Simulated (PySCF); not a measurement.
**ZrO2 (SMILES [O]=[Zr]=[O]): PBE0/def2-TZVP (core potential)**

What is the vertical singlet–triplet gap of ZrO2 at PBE0/def2-TZVP (core potential)? The job is set up through a Python script.

The results are computed with PySCF 2.14.0.

1 further run of the same task is left out (set aside as unsound or not needed). Runs told in other sessions of the task aren't counted.

## Step 1: The molecule

ZrO2 has 3 atoms, charge 0, and is taken as a singlet. As SMILES, `[O]=[Zr]=[O]`. The shape is that of a PBE0-D4/def2-TZVP optimisation.

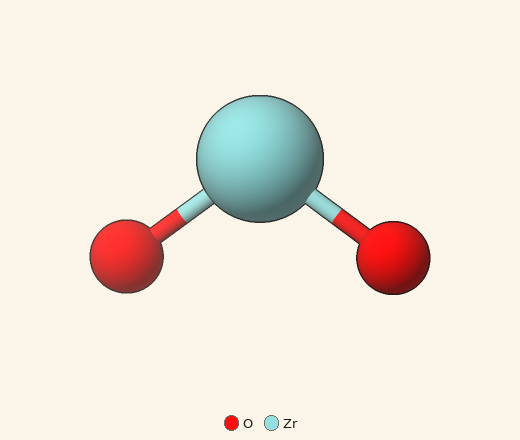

The structure, seen from a chosen angle (oxygen red, zirconium light teal).

## Step 2: The energy at PBE0/def2-TZVP (core potential)

The input, run.py:

```python
# [O]=[Zr]=[O]
from pyscf import gto, dft

molecule = gto.Mole()
molecule.atom = '''
O    0.654500   1.252500   0.388400
Zr   0.348500  -0.481700   0.351800
O   -1.003000  -0.770800  -0.740100
'''
molecule.max_memory = 1860
molecule.verbose = 4
molecule.basis = 'def2-tzvp'
molecule.ecp = {'Zr': 'def2-svp'}
molecule.build()

calc0 = dft.RKS(molecule, xc='pbe0')
calc0.conv_tol = 1e-10
calc0.grids.level = 5
calc0.kernel()
if not calc0.converged:
    calc0 = calc0.newton().run(calc0.mo_coeff, calc0.mo_occ)

e_final = calc0.e_tot
print('E = %.10f Eh' % e_final)
```

The run is started by

```bash
$ OMP_NUM_THREADS=1 python run.py
```

What it wrote:

```text
PySCF version 2.14.0

[INPUT] num. atoms = 3
[INPUT] num. electrons = 28
[INPUT] charge = 0
[INPUT] spin (= nelec alpha-beta = 2S) = 0
[INPUT] symmetry False subgroup None
[INPUT] Mole.unit = angstrom
[INPUT] Symbol           X                Y                Z      unit          X                Y                Z       unit  Magmom
[INPUT]  1 O      0.654500000000   1.252500000000   0.388400000000 AA    1.236825748528   2.366881971018   0.733969626781 Bohr   0.0
[INPUT]  2 Zr     0.348500000000  -0.481700000000   0.351800000000 AA    0.658569554411  -0.910281074203   0.664805650622 Bohr   0.0
[INPUT]  3 O     -1.003000000000  -0.770800000000  -0.740100000000 AA   -1.895395302939  -1.456600896815  -1.398586304791 Bohr   0.0

nuclear repulsion = 69.5728277346519
number of shells = 36
number of NR pGTOs = 152
number of NR cGTOs = 102
basis = def2-tzvp
ecp = {'Zr': 'def2-svp'}

******** <class 'pyscf.dft.rks.RKS'> ********
method = RKS
initial guess = minao
damping factor = 0
level_shift factor = 0
DIIS = <class 'pyscf.scf.diis.CDIIS'>
diis_start_cycle = 1
diis_space = 8
diis_damp = 0
SCF conv_tol = 1e-10
SCF conv_tol_grad = None
SCF max_cycles = 50
direct_scf = True
direct_scf_tol = 1e-13
XC library pyscf.dft.libxc version 7.0.0
    S. Lehtola, C. Steigemann, M. J.T. Oliveira, and M. A.L. Marques.,  SoftwareX 7, 1–5 (2018)
XC functionals = pbe0
radial grids:
    Treutler-Ahlrichs [JCP 102, 346 (1995); DOI:10.1063/1.469408] (M4) radial grids

becke partition: Becke, JCP 88, 2547 (1988); DOI:10.1063/1.454033
pruning grids: <function nwchem_prune>
grids dens level: 5
symmetrized grids: False
atomic radii adjust function: <function treutler_atomic_radii_adjust>
small_rho_cutoff = 0
Set gradient conv threshold to 1e-05
Initial guess from minao.
tot grids = 134368
init E= -191.902721592478
  HOMO = -0.646090938286626  LUMO = -0.433452732287843  gap/eV = 5.78618
cycle= 1 E= -197.139795209205  delta_E= -5.24  |g|= 1.19  |ddm|= 4.73
  HOMO = -0.0733547874344254  LUMO = -0.0279891338058496  gap/eV = 1.23446
cycle= 2 E= -193.792423565979  delta_E= 3.35  |g|=  3.8  |ddm|= 2.89
  HOMO = -0.247930476124449  LUMO = -0.0666912997359859  gap/eV = 4.93177
cycle= 3 E= -197.298211860563  delta_E= -3.51  |g|= 0.737  |ddm|= 2.61
  HOMO = -0.262301701099855  LUMO = -0.123746079847944  gap/eV = 3.77029
cycle= 4 E= -197.432742611229  delta_E= -0.135  |g|= 0.163  |ddm|= 0.602
  HOMO = -0.244665555298134  LUMO = -0.110557713458142  gap/eV = 3.64926
cycle= 5 E= -197.438007607312  delta_E= -0.00526  |g|= 0.0521  |ddm|= 0.145
  HOMO = -0.24536274414481  LUMO = -0.106410806538619  gap/eV = 3.78107
cycle= 6 E= -197.438525876059  delta_E= -0.000518  |g|= 0.0211  |ddm|= 0.0283
  HOMO = -0.247968026857457  LUMO = -0.106458374583362  gap/eV = 3.85067
cycle= 7 E= -197.438612317881  delta_E= -8.64e-05  |g|= 0.00285  |ddm|= 0.01
  HOMO = -0.248316459879113  LUMO = -0.106537945976022  gap/eV = 3.85799
cycle= 8 E= -197.438613825925  delta_E= -1.51e-06  |g|= 0.00112  |ddm|= 0.00197
  HOMO = -0.248331388195751  LUMO = -0.106540266516969  gap/eV = 3.85833
cycle= 9 E= -197.438614057668  delta_E= -2.32e-07  |g|= 0.000336  |ddm|= 0.000671
  HOMO = -0.248344772685122  LUMO = -0.106541195339027  gap/eV = 3.85867
cycle= 10 E= -197.438614083596  delta_E= -2.59e-08  |g|= 3.4e-05  |ddm|= 0.000259
  HOMO = -0.248344374885551  LUMO = -0.106542065884977  gap/eV = 3.85864
cycle= 11 E= -197.438614084148  delta_E= -5.52e-10  |g|= 8.47e-06  |ddm|= 6.05e-05
  HOMO = -0.248344627069443  LUMO = -0.106542662768575  gap/eV = 3.85863
cycle= 12 E= -197.438614084202  delta_E= -5.34e-11  |g|= 1.3e-06  |ddm|= 2.74e-05
  HOMO = -0.24834493143906  LUMO = -0.106542565514516  gap/eV = 3.85864
Extra cycle  E= -197.438614084201  delta_E= 1.71e-13  |g|= 3.51e-06  |ddm|= 2.76e-06
converged SCF energy = -197.438614084201
E = -197.4386140842 Eh
```

Wall time 11 s (1 thread of Arm Neoverse V2, shared host); peak memory 0.5 GiB.

## Step 3: The triplet

The input, calc.py:

```python
from pyscf import gto, dft

molecule = gto.M(
    atom='''
O        0.654500       1.252500       0.388400
Zr       0.348500      -0.481700       0.351800
O       -1.003000      -0.770800      -0.740100
''',
    max_memory=1860,
    spin=2,
    basis='def2-tzvp',
    ecp={'Zr': 'def2-svp'},
    verbose=4,
    charge=0,
)

calc0 = dft.UKS(molecule, xc='pbe0')
calc0.conv_tol = 1e-10
calc0.grids.level = 5
calc0.kernel()
if not calc0.converged:
    calc0 = calc0.newton().run(calc0.mo_coeff, calc0.mo_occ)

etot = calc0.e_tot
print('E = %.10f Eh' % etot)
```

The run is started by

```bash
$ OMP_NUM_THREADS=1 python calc.py
```

What it wrote:

```text
PySCF version 2.14.0

[INPUT] num. atoms = 3
[INPUT] num. electrons = 28
[INPUT] charge = 0
[INPUT] spin (= nelec alpha-beta = 2S) = 2
[INPUT] symmetry False subgroup None
[INPUT] Mole.unit = angstrom
[INPUT] Symbol           X                Y                Z      unit          X                Y                Z       unit  Magmom
[INPUT]  1 O      0.654500000000   1.252500000000   0.388400000000 AA    1.236825748528   2.366881971018   0.733969626781 Bohr   0.0
[INPUT]  2 Zr     0.348500000000  -0.481700000000   0.351800000000 AA    0.658569554411  -0.910281074203   0.664805650622 Bohr   0.0
[INPUT]  3 O     -1.003000000000  -0.770800000000  -0.740100000000 AA   -1.895395302939  -1.456600896815  -1.398586304791 Bohr   0.0

nuclear repulsion = 69.5728277346519
number of shells = 36
number of NR pGTOs = 152
number of NR cGTOs = 102
basis = def2-tzvp
ecp = {'Zr': 'def2-svp'}

******** <class 'pyscf.dft.uks.UKS'> ********
method = UKS
initial guess = minao
damping factor = 0
level_shift factor = 0
DIIS = <class 'pyscf.scf.diis.CDIIS'>
diis_start_cycle = 1
diis_space = 8
diis_damp = 0
SCF conv_tol = 1e-10
SCF conv_tol_grad = None
SCF max_cycles = 50
direct_scf = True
direct_scf_tol = 1e-13
number electrons alpha = 15  beta = 13
XC library pyscf.dft.libxc version 7.0.0
    S. Lehtola, C. Steigemann, M. J.T. Oliveira, and M. A.L. Marques.,  SoftwareX 7, 1–5 (2018)
XC functionals = pbe0
radial grids:
    Treutler-Ahlrichs [JCP 102, 346 (1995); DOI:10.1063/1.469408] (M4) radial grids

becke partition: Becke, JCP 88, 2547 (1988); DOI:10.1063/1.454033
pruning grids: <function nwchem_prune>
grids dens level: 5
symmetrized grids: False
atomic radii adjust function: <function treutler_atomic_radii_adjust>
small_rho_cutoff = 0
Set gradient conv threshold to 1e-05
tot grids = 134368
init E= -191.902721592478
[... the frontier-level lines of each cycle are left out ...]


cycle= 1 E= -197.097987800458  delta_E= -5.2  |g|= 0.698  |ddm|= 3.29
cycle= 2 E= -197.14734802348  delta_E= -0.0494  |g|= 0.681  |ddm|= 1.63


cycle= 3 E= -197.360131712779  delta_E= -0.213  |g|= 0.0495  |ddm|= 0.914


cycle= 4 E= -197.360450384476  delta_E= -0.000319  |g|= 0.0741  |ddm|= 0.15


cycle= 5 E= -197.362801620309  delta_E= -0.00235  |g|= 0.0254  |ddm|= 0.0553


cycle= 6 E= -197.363264818834  delta_E= -0.000463  |g|= 0.00683  |ddm|= 0.0353


cycle= 7 E= -197.363479636125  delta_E= -0.000215  |g|= 0.0058  |ddm|= 0.0473


cycle= 8 E= -197.363505118395  delta_E= -2.55e-05  |g|= 0.0067  |ddm|= 0.0133


cycle= 9 E= -197.36354888775  delta_E= -4.38e-05  |g|= 0.000966  |ddm|= 0.0196


cycle= 10 E= -197.363551821189  delta_E= -2.93e-06  |g|= 0.00032  |ddm|= 0.00636


cycle= 11 E= -197.363552029942  delta_E= -2.09e-07  |g|= 0.000128  |ddm|= 0.00256


cycle= 12 E= -197.363552044767  delta_E= -1.48e-08  |g|= 2.09e-05  |ddm|= 0.000579


cycle= 13 E= -197.363552045784  delta_E= -1.02e-09  |g|= 5.42e-06  |ddm|= 0.000154


cycle= 14 E= -197.363552045812  delta_E= -2.77e-11  |g|= 3.87e-06  |ddm|= 1.62e-05


Extra cycle  E= -197.363552045795  delta_E= 1.65e-11  |g|= 8.32e-06  |ddm|= 6e-06
converged SCF energy = -197.363552045795  <S^2> = 2.0283213  2S+1 = 3.0188218
E = -197.3635520458 Eh
```

Run time: 22 s. Hardware: 1 thread of Arm Neoverse V2, shared host; peak memory 0.51 GiB.

## Step 4: What came out

Level: PBE0/def2-TZVP (core potential).

```
                                        quantity          value
                           singlet: total energy  -197.43861 Eh
                          singlet: dipole moment         7.92 D
                            singlet: HOMO energy       -6.76 eV
                            singlet: LUMO energy       -2.90 eV
                          singlet: HOMO–LUMO gap        3.86 eV
                           triplet: total energy  -197.36355 Eh
                          triplet: dipole moment         3.52 D
     triplet: HOMO energy (highest over α and β)       -5.15 eV
                                   triplet: ⟨S²⟩          2.028
vertical energy of the triplet above the singlet       2.043 eV
```

What this shows: At this shape the triplet lies 2.04 eV (197 kJ/mol) above the singlet.
